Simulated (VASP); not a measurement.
## How k-mesh and PAW data sets change a VASP run on Y

A convergence test on Y: the k-mesh and PAW data sets. The series runs use PBE. The k-mesh tried: 2 2 1; 3 3 2; 4 4 2; 5 5 3; 6 6 4; 8 8 5; 10 10 6; 13 13 7. The PAW data sets tried: minimal 64: Y_sv; recommended 54: Y_sv; gw 64: Y_sv_GW. The atoms of the start are displaced at random from the sites of a P6_3/mmc cell.

Program: VASP 6.6.1. Level of theory: PBE; plane waves and PAW (Y_sv), in the first sound run; inputs show where later runs differ. Results are calculated unless marked as measured.

## Step 1: The structure

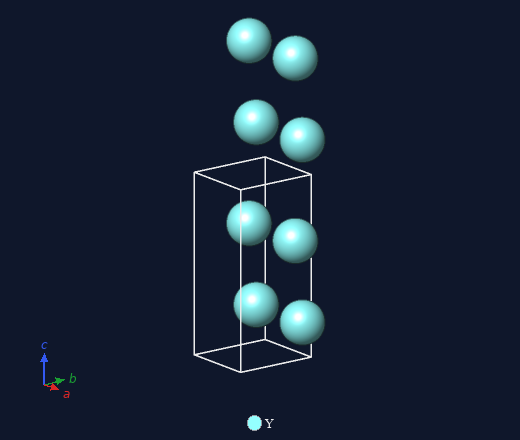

The starting structure, seen slightly off an axis (yttrium teal). 2×1×2 cells are drawn.

## Step 2: K-mesh: 2 2 1

The sum over the zone converges with the mesh, fast for insulators and slowly for metals. PBE, the usual starting point, adds the gradient of the density.

Input file INCAR:

```
SYSTEM = Y
PREC = Accurate
ENCUT = 400
EDIFF = 1E-06
NELM = 100
ISMEAR = -1
SIGMA = 0.05
LREAL = .FALSE.
ALGO = Normal
GGA = PE
NBANDS = 17
LASPH = .TRUE.
LORBIT = 11
LWAVE = .FALSE.
LCHARG = .FALSE.
NCORE = 2
ISIF = 2
```

Input file POSCAR:

```
Y
1.0
    3.6474000000      0.0000000000      0.0000000000
   -1.8237000000      3.1587410578      0.0000000000
    0.0000000000      0.0000000000      5.7306000000
Y
2
Direct
    0.3367440000      0.6551140000      0.2512290000
    0.6638400000      0.3408000000      0.7556330000
```

Input file KPOINTS:

```
Automatic mesh
0
Gamma
2 2 1
0 0 0
```

The projector-augmented-wave data sets are Y_sv (PBE family, release 64).

On the command line:

```sh
$ mpirun -np 2 vasp_std
```

The log of the run:

```text
[banner, memory and clock lines left out]
running    2 mpi-ranks, on    1 nodes
 distrk:  each k-point on    2 cores,    1 groups
 distr:  one band on    2 cores,    1 groups

 POSCAR found type information on POSCAR Y
 POSCAR found :  1 types and       2 ions
 LDA part: xc-table for (Slater+PW92), standard interpolation
 POSCAR, INCAR and KPOINTS ok, starting setup
 FFT: planning ... GRIDC
 FFT: planning ... GRID_SOFT
 FFT: planning ... GRID
 WAVECAR not read
 entering main loop
       N       E                     dE             d eps       ncg     rms          rms(c)
DAV:   1     0.728084097353E+02    0.72808E+02   -0.98248E+03   136   0.101E+03
DAV:   2    -0.782182540451E+01   -0.80630E+02   -0.79214E+02   171   0.231E+02
DAV:   3    -0.144062703395E+02   -0.65844E+01   -0.65766E+01   263   0.392E+01
DAV:   4    -0.144892227765E+02   -0.82952E-01   -0.82856E-01   192   0.517E+00
DAV:   5    -0.144900630591E+02   -0.84028E-03   -0.84026E-03   208   0.485E-01    0.224E+01
DAV:   6    -0.141427225369E+02    0.34734E+00   -0.48156E-01   141   0.423E+00    0.137E+01
DAV:   7    -0.140846669924E+02    0.58056E-01   -0.76396E-01   200   0.490E+00    0.211E+00
DAV:   8    -0.140767127183E+02    0.79543E-02   -0.11083E-01   174   0.187E+00    0.488E-01
DAV:   9    -0.140763418302E+02    0.37089E-03   -0.55737E-03   200   0.410E-01    0.232E-01
DAV:  10    -0.140761713772E+02    0.17045E-03   -0.76452E-04   174   0.180E-01    0.116E-01
DAV:  11    -0.140761713047E+02    0.72581E-07   -0.17238E-04   208   0.104E-01    0.229E-02
DAV:  12    -0.140761706000E+02    0.70464E-06   -0.72900E-06   184   0.228E-02
   1 F= -.14076171E+02 E0= -.14052337E+02  d E =-.476677E-01
```

Wall time 4 s (2 MPI ranks of Intel Xeon Platinum 8488C (Sapphire Rapids), shared host); peak memory 0.25 GiB.

The logs omit lines about the potential files and the build; timing stands in the text.

Parts of OUTCAR (step 2):

```text
ion  position               nearest neighbor table
   1  0.337  0.655  0.251-   2 3.49   2 3.53   2 3.55   2 3.57   2 3.59   2 3.61
   2  0.664  0.341  0.756-   1 3.49   1 3.53   1 3.55   1 3.57   1 3.59   1 3.61

  LATTYP: Found a hexagonal cell.
 ALAT       =     3.6474000000
 C/A-ratio  =     1.5711465702

 Subroutine GETGRP returns: Found  2 space group operations
 (whereof  1 operations were pure point group operations)

The static configuration has the point symmetry C_1 .
 The point group associated with its full space group is S_2 .

 Found      4 irreducible k-points:

   k-points           NKPTS =      4   k-points in BZ     NKDIM =      4   number of bands    NBANDS=     17

   dimension x,y,z NGX =    24 NGY =   24 NGZ =   40
   dimension x,y,z NGXF=    48 NGYF=   48 NGZF=   80

   ENCUT  =  400.0 eV  29.40 Ry    5.42 a.u.   5.95  5.95  9.35*2*pi/ulx,y,z

   NELECT =      22.0000    total number of electrons

 k-points in reciprocal lattice and weights: Automatic mesh
   0.00000000  0.00000000  0.00000000       0.250
   0.50000000  0.00000000  0.00000000       0.250
   0.00000000  0.50000000  0.00000000       0.250
   0.50000000  0.50000000  0.00000000       0.250

 average (electrostatic) potential at core
       1 -37.7469       2 -37.7469

 E-fermi :   2.8458

 k-point     1 :       0.0000    0.0000    0.0000
  band No.  band energies     occupation
    ...
      6     -19.4209      2.00000
      7     -19.3714      2.00000
      8     -19.3521      2.00000
      9      -1.6794      2.00000
     10       1.1702      2.00000
     11       3.8298      0.00000
     12       4.7593      0.00000
     13       4.8282      0.00000
     14       4.9806      0.00000
     15       5.3433      0.00000
    ...

 k-point     2 :       0.5000    0.0000    0.0000
  band No.  band energies     occupation
    ...
      8     -19.4168      2.00000
      9       1.3156      2.00000
     10       1.8650      2.00000
     11       2.1492      2.00000
     12       2.8823      0.65108
     13       4.3991      0.00000
     14       4.4582      0.00000
     15       5.0753      0.00000
     16       8.0583      0.00000
     17       8.3755      0.00000

 k-point     3 :       0.0000    0.5000    0.0000
  band No.  band energies     occupation
    ...
      8     -19.4138      2.00000
      9       1.2852      2.00000
     10       1.8682      2.00000
     11       2.1048      2.00000
     12       2.8853      0.62473
     13       4.4322      0.00000
     14       4.5011      0.00000
     15       5.1225      0.00000
     16       8.0818      0.00000
     17       8.4368      0.00000

  Total       -3.3814528     -3.7928044     -3.3722475     -0.1941669      0.0055026     -0.0059313
  in kB      -82.0571449    -92.0393428    -81.8337617     -4.7118154      0.1335311     -0.1439333
  external PRESSURE =     -85.3100831 kB  Pullay stress =       0.0000000 kB

  energy-cutoff  :      400.00
  volume of cell :       66.02
      direct lattice vectors                 reciprocal lattice vectors
     3.647400000  0.000000000  0.000000000     0.274167900  0.158290911  0.000000000
    -1.823700000  3.158741058  0.000000000     0.000000000  0.316581822  0.000000000
     0.000000000  0.000000000  5.730600000     0.000000000  0.000000000  0.174501797

 POSITION                                       TOTAL-FORCE (eV/Angst)
 -----------------------------------------------------------------------------------
      0.03351      2.06934      1.43969        -0.192789      0.191936      0.107301
      1.79977      1.07650      4.33023         0.192789     -0.191936     -0.107301
 -----------------------------------------------------------------------------------
    total drift:                                0.000002     -0.000006      0.000002

  FREE ENERGIE OF THE ION-ELECTRON SYSTEM (eV)
  ---------------------------------------------------
  free  energy   TOTEN  =       -14.0761706000 eV

  energy  without entropy=      -14.0285029285  energy(sigma->0) =      -14.05233676

 total charge
# of ion       s       p       d       f       tot
--------------------------------------------------
    1        2.260   6.089   1.042   0.004   9.395
    2        2.260   6.089   1.042   0.004   9.395
--------------------------------------------------
tot          4.520  12.178   2.083   0.008  18.790

[... 1 further part left out ...]
```

Numbers from this step:

```yaml
electronic_steps: 12
electrons: 22
bands: 17
irreducible_k_points: 4
symmetry_operations: 2
free_energy_toten: -14.08 eV
energy_at_zero_smearing: -14.05 eV
fermi_energy: 2.846 eV
pressure: -8.531 GPa
metallic: yes
```

The series starts at -7.0262 eV an atom and -8.53 GPa, after 12 cycles in 4 s.

## Step 3: K-mesh: 3 3 2

INCAR, as its differences from that of step 2:

```diff
@@ -15,3 +15,3 @@
 LCHARG = .FALSE.
-NCORE = 2
+KPAR = 2
 ISIF = 2
```

POSCAR is that of step 2.

Input file KPOINTS:

```
Automatic mesh
0
Gamma
3 3 2
0 0 0
```

On the command line:

```sh
$ mpirun -np 2 vasp_std
```

The log of the run:

```text
[banner, memory and clock lines left out]
running    2 mpi-ranks, on    1 nodes
[...]
LDA part: xc-table for (Slater+PW92), standard interpolation
 POSCAR, INCAR and KPOINTS ok, starting setup
[...]
entering main loop
       N       E                     dE             d eps       ncg     rms          rms(c)
DAV:   1     0.762300420590E+02    0.76230E+02   -0.10168E+04   348   0.102E+03
DAV:   2    -0.568493474743E+01   -0.81915E+02   -0.80598E+02   405   0.234E+02
DAV:   3    -0.129963360102E+02   -0.73114E+01   -0.71787E+01   601   0.411E+01
DAV:   4    -0.131893014012E+02   -0.19297E+00   -0.19286E+00   384   0.704E+00
[...]
DAV:  12    -0.127821786294E+02    0.16350E-07   -0.14696E-05   431   0.327E-02    0.424E-02
DAV:  13    -0.127821773381E+02    0.12913E-05   -0.32398E-06   343   0.151E-02    0.143E-03
DAV:  14    -0.127821776193E+02   -0.28126E-06   -0.18639E-07   278   0.394E-03
   1 F= -.12782178E+02 E0= -.12756606E+02  d E =-.511435E-01
```

It took 6.2 s on 2 MPI ranks; peak memory 0.3 GiB.

OUTCAR, selected parts (step 3):

```text
  Total       -0.3282377     -0.3822972     -0.4868782     -0.0318724      0.0066046     -0.0075353
  in kB       -7.9652889     -9.2771410    -11.8149922     -0.7734424      0.1602724     -0.1828577
  external PRESSURE =      -9.6858073 kB  Pullay stress =       0.0000000 kB

 POSITION                                       TOTAL-FORCE (eV/Angst)
 -----------------------------------------------------------------------------------
      0.03351      2.06934      1.43969        -0.044488      0.046234      0.084754
      1.79977      1.07650      4.33023         0.044488     -0.046234     -0.084754
 -----------------------------------------------------------------------------------
    total drift:                                0.000002     -0.000006      0.000002

  FREE ENERGIE OF THE ION-ELECTRON SYSTEM (eV)
  ---------------------------------------------------
  free  energy   TOTEN  =       -12.7821776193 eV

  energy  without entropy=      -12.7310341617  energy(sigma->0) =      -12.75660589

[... 1 part as in an earlier step ...]

[... 2 further parts left out ...]
[key lines of the parts left out:]
E-fermi :   3.0341
```

Against the run before the energy moves by +647.87 meV an atom and the pressure by +7.56 GPa, after 14 cycles in 6.2 s.

## Step 4: K-mesh: 4 4 2

INCAR is that of step 3.

POSCAR is that of step 3.

Input file KPOINTS:

```
Automatic mesh
0
Gamma
4 4 2
0 0 0
```

On the command line:

```sh
$ mpirun -np 2 vasp_std
```

The log of the run:

```text
[... set-up lines as in an earlier step ...]
 entering main loop
       N       E                     dE             d eps       ncg     rms          rms(c)
DAV:   1     0.784513015402E+02    0.78451E+02   -0.10107E+04   688   0.103E+03
DAV:   2    -0.601634871115E+01   -0.84468E+02   -0.82972E+02   853   0.239E+02
DAV:   3    -0.130912397757E+02   -0.70749E+01   -0.70425E+01  1227   0.414E+01
DAV:   4    -0.132470223737E+02   -0.15578E+00   -0.15551E+00   822   0.643E+00
[...]
DAV:  12    -0.128309849347E+02   -0.11385E-05   -0.23365E-05   784   0.423E-02    0.658E-02
DAV:  13    -0.128309829620E+02    0.19727E-05   -0.74472E-06   752   0.238E-02    0.267E-03
DAV:  14    -0.128309833926E+02   -0.43057E-06   -0.23736E-07   472   0.360E-03
   1 F= -.12830983E+02 E0= -.12810255E+02  d E =-.414575E-01
```

Wall time 7.2 s (2 MPI ranks); peak memory 0.31 GiB.

Parts of OUTCAR (step 4):

```text
  Total        0.2060077      0.0343759      0.4940550     -0.0823374      0.0159568     -0.0116140
  in kB        4.9991552      0.8341943     11.9891491     -1.9980678      0.3872221     -0.2818339
  external PRESSURE =       5.9408329 kB  Pullay stress =       0.0000000 kB

 POSITION                                       TOTAL-FORCE (eV/Angst)
 -----------------------------------------------------------------------------------
      0.03351      2.06934      1.43969        -0.061018      0.063711      0.062025
      1.79977      1.07650      4.33023         0.061018     -0.063711     -0.062025
 -----------------------------------------------------------------------------------
    total drift:                                0.000002     -0.000006      0.000002

  FREE ENERGIE OF THE ION-ELECTRON SYSTEM (eV)
  ---------------------------------------------------
  free  energy   TOTEN  =       -12.8309833926 eV

  energy  without entropy=      -12.7895259266  energy(sigma->0) =      -12.81025466

[... 1 part as in an earlier step ...]

[... 2 further parts left out ...]
[key lines of the parts left out:]
E-fermi :   3.0577
```

Against the run before the energy moves by -26.82 meV an atom and the pressure by +1.56 GPa, after 14 cycles in 7.2 s.

## Step 5: K-mesh: 5 5 3

INCAR is that of step 4.

POSCAR is that of step 4.

Input file KPOINTS:

```
Automatic mesh
0
Gamma
5 5 3
0 0 0
```

On the command line:

```sh
$ mpirun -np 2 vasp_std
```

The log of the run:

```text
[... set-up lines as in an earlier step ...]
 entering main loop
       N       E                     dE             d eps       ncg     rms          rms(c)
DAV:   1     0.757435723648E+02    0.75744E+02   -0.10075E+04  1324   0.102E+03
DAV:   2    -0.615566089144E+01   -0.81899E+02   -0.80737E+02  1627   0.235E+02
DAV:   3    -0.130669581172E+02   -0.69113E+01   -0.68506E+01  2335   0.407E+01
DAV:   4    -0.132218381055E+02   -0.15488E+00   -0.15475E+00  1478   0.656E+00
[...]
DAV:  11    -0.128361683450E+02    0.24320E-04   -0.65849E-05  1740   0.645E-02    0.394E-02
DAV:  12    -0.128361655538E+02    0.27913E-05   -0.20105E-05  1448   0.400E-02    0.347E-02
DAV:  13    -0.128361664807E+02   -0.92693E-06   -0.58314E-06  1440   0.231E-02
   1 F= -.12836166E+02 E0= -.12812943E+02  d E =-.464472E-01
```

It took 9.4 s on 2 MPI ranks; peak memory 0.33 GiB; 16 s of CPU time.

From OUTCAR (step 5):

```text
  Total        0.1734208      0.0977481     -0.5094990     -0.0495322      0.0079565     -0.0093787
  in kB        4.2083738      2.3720377    -12.3639264     -1.2019891      0.1930782     -0.2275912
  external PRESSURE =      -1.9278383 kB  Pullay stress =       0.0000000 kB

 POSITION                                       TOTAL-FORCE (eV/Angst)
 -----------------------------------------------------------------------------------
      0.03351      2.06934      1.43969        -0.052136      0.037550      0.088337
      1.79977      1.07650      4.33023         0.052136     -0.037550     -0.088337
 -----------------------------------------------------------------------------------
    total drift:                                0.000002     -0.000006      0.000002

  FREE ENERGIE OF THE ION-ELECTRON SYSTEM (eV)
  ---------------------------------------------------
  free  energy   TOTEN  =       -12.8361664807 eV

  energy  without entropy=      -12.7897192312  energy(sigma->0) =      -12.81294286

[... 1 part as in an earlier step ...]

[... 2 further parts left out ...]
[key lines of the parts left out:]
E-fermi :   2.9673
```

Against the run before the energy moves by -1.34 meV an atom and the pressure by -0.79 GPa, after 13 cycles in 9.4 s.

## Step 6: K-mesh: 6 6 4

INCAR is that of step 5.

POSCAR is that of step 5.

Input file KPOINTS:

```
Automatic mesh
0
Gamma
6 6 4
0 0 0
```

On the command line:

```sh
$ mpirun -np 2 vasp_std
```

The log of the run:

```text
[... set-up lines as in an earlier step ...]
 entering main loop
       N       E                     dE             d eps       ncg     rms          rms(c)
DAV:   1     0.754170787112E+02    0.75417E+02   -0.10114E+04  2592   0.102E+03
DAV:   2    -0.647420812772E+01   -0.81891E+02   -0.80649E+02  3300   0.233E+02
DAV:   3    -0.131378387531E+02   -0.66636E+01   -0.66120E+01  4620   0.408E+01
DAV:   4    -0.132878040547E+02   -0.14997E+00   -0.14991E+00  3135   0.662E+00
[...]
DAV:  12    -0.128890919686E+02    0.33205E-05   -0.18499E-05  2843   0.385E-02    0.250E-02
DAV:  13    -0.128890931054E+02   -0.11368E-05   -0.40817E-06  2936   0.193E-02    0.197E-03
DAV:  14    -0.128890933920E+02   -0.28653E-06   -0.14204E-07  1668   0.295E-03
   1 F= -.12889093E+02 E0= -.12873657E+02  d E =-.308724E-01
```

The job ended after 15 s (2 MPI ranks; peak memory 0.38 GiB; 27 s of CPU time).

OUTCAR, selected parts (step 6):

```text
  Total        0.0920040     -0.0502235     -0.3149087     -0.0590940      0.0088223     -0.0080966
  in kB        2.2326445     -1.2187647     -7.6418369     -1.4340241      0.2140881     -0.1964785
  external PRESSURE =      -2.2093190 kB  Pullay stress =       0.0000000 kB

 POSITION                                       TOTAL-FORCE (eV/Angst)
 -----------------------------------------------------------------------------------
      0.03351      2.06934      1.43969        -0.065871      0.067229      0.089054
      1.79977      1.07650      4.33023         0.065871     -0.067229     -0.089054
 -----------------------------------------------------------------------------------
    total drift:                                0.000002     -0.000006      0.000002

  FREE ENERGIE OF THE ION-ELECTRON SYSTEM (eV)
  ---------------------------------------------------
  free  energy   TOTEN  =       -12.8890933920 eV

  energy  without entropy=      -12.8582209558  energy(sigma->0) =      -12.87365717

[... 1 part as in an earlier step ...]

[... 2 further parts left out ...]
[key lines of the parts left out:]
E-fermi :   3.0171
```

Against the run before the energy moves by -30.36 meV an atom and the pressure by -0.03 GPa, after 14 cycles in 15 s.

## Step 7: K-mesh: 8 8 5

INCAR is that of step 6.

POSCAR is that of step 6.

Input file KPOINTS:

```
Automatic mesh
0
Gamma
8 8 5
0 0 0
```

On the command line:

```sh
$ mpirun -np 2 vasp_std
```

The log of the run:

```text
[... set-up lines as in an earlier step ...]
 entering main loop
       N       E                     dE             d eps       ncg     rms          rms(c)
DAV:   1     0.778203384648E+02    0.77820E+02   -0.10055E+04  5532   0.102E+03
DAV:   2    -0.634433226671E+01   -0.84165E+02   -0.82912E+02  6968   0.237E+02
DAV:   3    -0.131244877855E+02   -0.67802E+01   -0.67365E+01  9954   0.410E+01
DAV:   4    -0.132651092752E+02   -0.14062E+00   -0.14051E+00  6717   0.645E+00
[...]
DAV:  12    -0.128675197711E+02    0.33032E-05   -0.20006E-05  6308   0.398E-02    0.250E-02
DAV:  13    -0.128675211870E+02   -0.14160E-05   -0.48492E-06  6432   0.210E-02    0.815E-04
DAV:  14    -0.128675213543E+02   -0.16723E-06   -0.10996E-07  3831   0.230E-03
   1 F= -.12867521E+02 E0= -.12847617E+02  d E =-.398083E-01
```

Run time: 27 s. Hardware: 2 MPI ranks; peak memory 0.48 GiB; 50 s of CPU time.

OUTCAR, selected parts (step 7):

```text
  Total        0.0214801     -0.1321202     -0.1966685     -0.0725339      0.0086897     -0.0081932
  in kB        0.5212542     -3.2061382     -4.7725202     -1.7601684      0.2108705     -0.1988228
  external PRESSURE =      -2.4858014 kB  Pullay stress =       0.0000000 kB

 POSITION                                       TOTAL-FORCE (eV/Angst)
 -----------------------------------------------------------------------------------
      0.03351      2.06934      1.43969        -0.066937      0.065884      0.083165
      1.79977      1.07650      4.33023         0.066937     -0.065884     -0.083165
 -----------------------------------------------------------------------------------
    total drift:                                0.000002     -0.000006      0.000002

  FREE ENERGIE OF THE ION-ELECTRON SYSTEM (eV)
  ---------------------------------------------------
  free  energy   TOTEN  =       -12.8675213543 eV

  energy  without entropy=      -12.8277130209  energy(sigma->0) =      -12.84761719

[... 1 part as in an earlier step ...]

[... 2 further parts left out ...]
[key lines of the parts left out:]
E-fermi :   2.9671
```

Against the run before the energy moves by +13.02 meV an atom and the pressure by -0.03 GPa, after 14 cycles in 27 s.

[end of part 1 of 2]

[Lines on the potential files, build, host, timing and source positions are cut from VASP's logs without a mark.]

[Logs are printed without paths, hosts, clocks, repeated set-up lines and the standing remarks that a program may print on its own settings, such as how far it seeks lower states.]

[Hosts, paths, dates, database ids (printed as entryN), source tags and the programs' standing remarks are cut or masked in the printed files.]

[A measured line is paired with the nearest computed mode of its activity, which favours agreement.]

[In band tables of VASP the shares of atoms and orbitals are scaled to a sum of 1 inside the atoms' spheres.]
